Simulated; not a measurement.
**Single-point calculation, with input and output: CHBBr**

- system: CHBBr, multiplicity 2
- method: UKS PBE0-D4/def2-TZVPP

The geometry comes from this level: PBE0-D4/def2-TZVP.

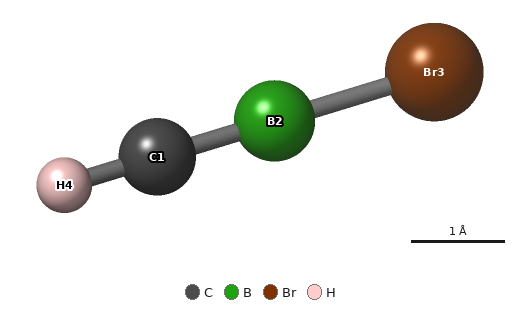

Fig. 1: The structure (ball-and-stick view, seen at an oblique angle; atoms are numbered from 1 in the order of the input). Bond lengths as drawn: B–Br 1.84 Å, B–C 1.35 Å and C–H 1.07 Å.

**Input**
```yaml
crystal:
  periodic: [false, false, false]
  atoms:
    - {symbol: C, position_ang: [-0.569418, 0.720517, -0.745982]}
    - {symbol: B, position_ang: [-0.174107, 0.259354, 0.457012]}
    - {symbol: Br, position_ang: [0.364982, -0.369619, 2.094730]}
    - {symbol: H, position_ang: [-0.883758, 1.087354, -1.699145]}
basis:
  gaussian: {orbitals: def2-TZVPP}
magnetization: {spin_polarized: true, initial_magnetization: 1}
hamiltonian: {xc: pbe0, dispersion: d4}
output: {orbitals: {seedname: orbitals}}
```

Hardware: 2 threads of AMD EPYC, 15 GiB of memory available, shared host.

Run as:
```bash
dft run in.yaml --threads 2 --pin off --events-out ev --progress --plain --max-ram 4352MiB
```

**The program's output**
```
Functional definition: PBE0
  name "PBE0"
  cite "Adamo & Barone, J. Chem. Phys. 110, 6158 (1999) doi:10.1063/1.478522"
  cite "Perdew, Burke & Ernzerhof, Phys. Rev. Lett. 77, 3865 (1996) doi:10.1103/PhysRevLett.77.3865"
  parent pbe
  parameter a = 0.25
  parameter kappa = 0.804
  parameter beta = 0.06672455060314922
  exchange = (1 - a)*pbe_x(kappa = kappa, mu = beta*pi^2/3) + a*exact_x
  correlation = pbe_c(beta = beta)
821 factors; their error is unknown
mean field evaluation 1: about -71748.8932 eV, gradient 4.8e1 eV
mean field evaluation 2: about -71705.9103 eV, gradient 8.8e1 eV
mean field evaluation 4: about -71762.7939 eV, gradient 5.5e0 eV
mean field evaluation 8: about -71762.9872 eV, gradient 7.0e-2 eV
mean field evaluation 16: about -71763.4222 eV, gradient 3.7e-4 eV
mean field evaluation 32: about -71763.4222 eV, gradient 1.0e-4 eV
mean field evaluation 64: about -71763.4210 eV, gradient 5.2e-1 eV
mean field evaluation 96: about -71763.4220 eV, gradient 2.0e-1 eV
mean field -71763.42222759 eV, -2637.2571238694 hartree, gradient 1.6e-7 eV, S^2 0.754192; 2 other end points of the search recorded, 0 dependent functions left out
reference -71763.42225147 eV, -2637.2571247468 hartree; 24, 23 occupied and 100, 101 virtual orbitals, 821 factors
Total energy: -71763.48255501 eV, -2637.2593408610 hartree
```

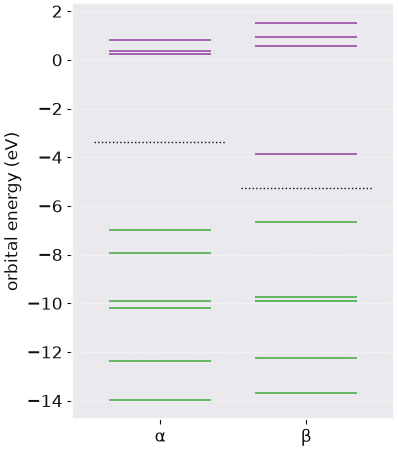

Fig. 2: Orbital energies near the frontier for α and β spins; the dotted line parts filled from empty levels, and levels within 0.02 eV of each other stand side by side. α: highest filled −7.01 eV, lowest empty 0.26 eV, 7.27 eV apart; β: highest filled −6.68 eV, lowest empty −3.88 eV, 2.80 eV apart.

**Key numbers**

```csv
quantity,value
outcome,converged
total energy,−71763.4826 eV
mean-field energy,−71763.4223 eV
dispersion energy,−0.0603 eV
⟨S²⟩,0.754
SCF solution under orbital rotations,stable
HOMO (either spin),−6.68 eV
LUMO (either spin),−3.88 eV
wall time,41 s (CPU time 80 s)
peak memory,0.42 GiB
```
